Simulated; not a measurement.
# C: relaxation

Aim: relax C.

Program: an electronic-structure code. Level of theory: DFT PBE, scalar-relativistic, plane waves, PAW. These are calculated values, not measurements.

### 1 The starting structure

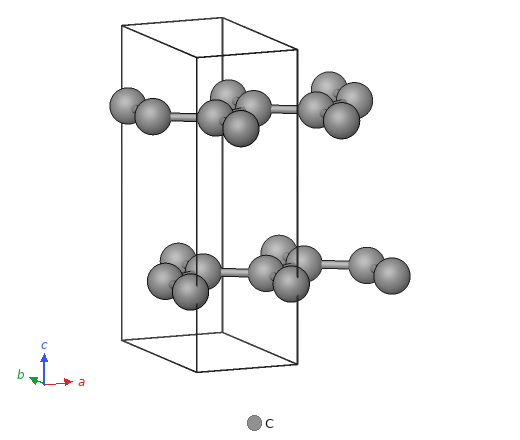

Start, viewed slightly off an axis; carbon grey. 2×1×1 cells are drawn. The cell drawn here is the conventional one.

As a file:

```
CELL_PARAMETERS angstrom
1.22805 -2.12706 0.00000
1.22805 2.12706 0.00000
0.00000 0.00000 7.17327
ATOMIC_POSITIONS crystal
C 0.08338 0.91662 0.75314
C 0.58338 0.41662 0.24686
C 0.91662 0.08338 0.24686
C 0.41662 0.58338 0.75314
```

The structure comes from the Materials Project (structure only).

### 2 Probe: one point at the start

The input, input.yaml:

```yaml
crystal:
  lattice:
    - [1.22804797, -2.12706182, 0.0]
    - [1.22804797, 2.12706182, 0.0]
    - [0.0, 0.0, 7.17326776]
  atoms:
    - { symbol: C, position: [0.08337946, 0.91662054, 0.7531376] }
    - { symbol: C, position: [0.58337946, 0.41662054, 0.2468624] }
    - { symbol: C, position: [0.91662054, 0.08337946, 0.2468624] }
    - { symbol: C, position: [0.41662054, 0.58337946, 0.7531376] }
basis:
  ecutwfc: 420
kpoints:
  mp_grid: { grid: [9, 9, 4] }
hamiltonian:
  xc: pbe
  pseudopotentials: { kind: paw, paw: { folder: soft_1 } }
scf:
  occupations: { method: gaussian, width: 0.1 }
output:
  forces: true
  stress: true
  eigenvalues: true
```

On the command line:

```console
$ dft run input.yaml --threads 4 --pin off --max-ram 12288MiB --backend cpu --events-out ev --progress --plain --runs-dir out
```

What it wrote, cut to the lines that bear on the results:

```text
[...]
SCF converged after 9 iterations
Free energy (F): -1003.726156 eV
[...]
E sigma→0 (E₀):  -1003.725235 eV
Entropy (-TS):   -0.001843 eV (-0.461 meV/atom)
Fermi energy:    6.363463 eV
[...]
--- Forces (eV/Å), atoms counted from 1 ---
  atom   1  C      0.00000000     0.02458421    -0.00581572
  atom   2  C      0.00000000     0.02458421     0.00581572
  atom   3  C     -0.00000000    -0.02458421     0.00581572
  atom   4  C     -0.00000000    -0.02458421    -0.00581572
[...]
--- Stress (GPa, compression-positive) ---
        5.104700      -0.000000       0.000000
       -0.000000       4.800188      -0.000000
        0.000000      -0.000000       1.414303
  P = ⅓ Tr σ = 3.7731 GPa (37.731 kbar)
--- Band table (eV; the first three rows and the last of 75) ---
  k-point 0: bands = ["-13.3291", "-13.1536", "-1.9775", "-0.5995", "3.3364", "3.3421", "3.3430", "3.3608", "10.1327", "14.7558", "14.7894", "14.8087"]
[...]
```

Wall time 1.4 s (4 threads of Arm Neoverse V1, shared host); peak memory 0.31 GiB.

From the probe: pressure 3.8 GPa, largest force 0.03 eV/Å, gap on this mesh 0.02 eV. The gap decides the next run's mesh: 21×21×6 points.

(Part 1 of 4 ends here.)
